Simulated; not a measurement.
# Zone-centre vibrations of BeSe

BeSe, cubic, space group F4̄3m (No. 216), with a = 5.085 Å. The modes were computed with LDA by linear response (a plane-wave cutoff of 420 eV and 8 × 8 × 8 k-points). Each line is drawn with a width of 8 cm⁻¹, chosen for the plot; the lines are those of transverse modes, and the longitudinal ones of polar modes lie higher.

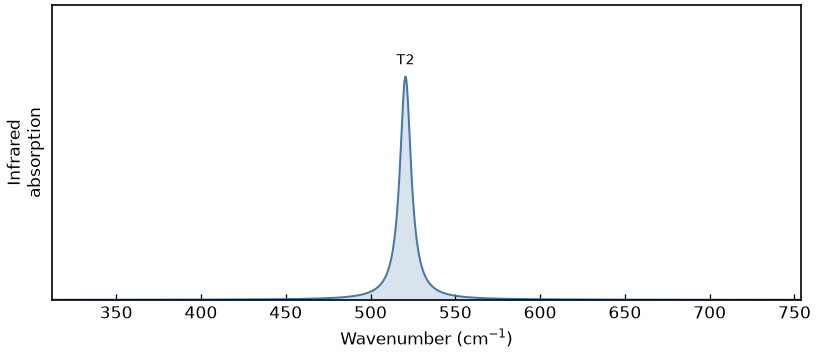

With two atoms in the primitive cell there are 3 optical modes. The two transverse ones lie at 520.6 cm⁻¹; the longitudinal one is lifted by its electric field. The vibrations raise the dielectric constant from 6.11 (electrons alone) to 7.62. By the Lyddane–Sachs–Teller relation the longitudinal partner of the single infrared mode then lies at 581 cm⁻¹.

Run time: 12 s on 4 threads of Arm Neoverse V1, shared host (DFPT phonons, LDA, BeSe, 2 atoms, k-mesh 8×8×8, cutoff 420 eV).
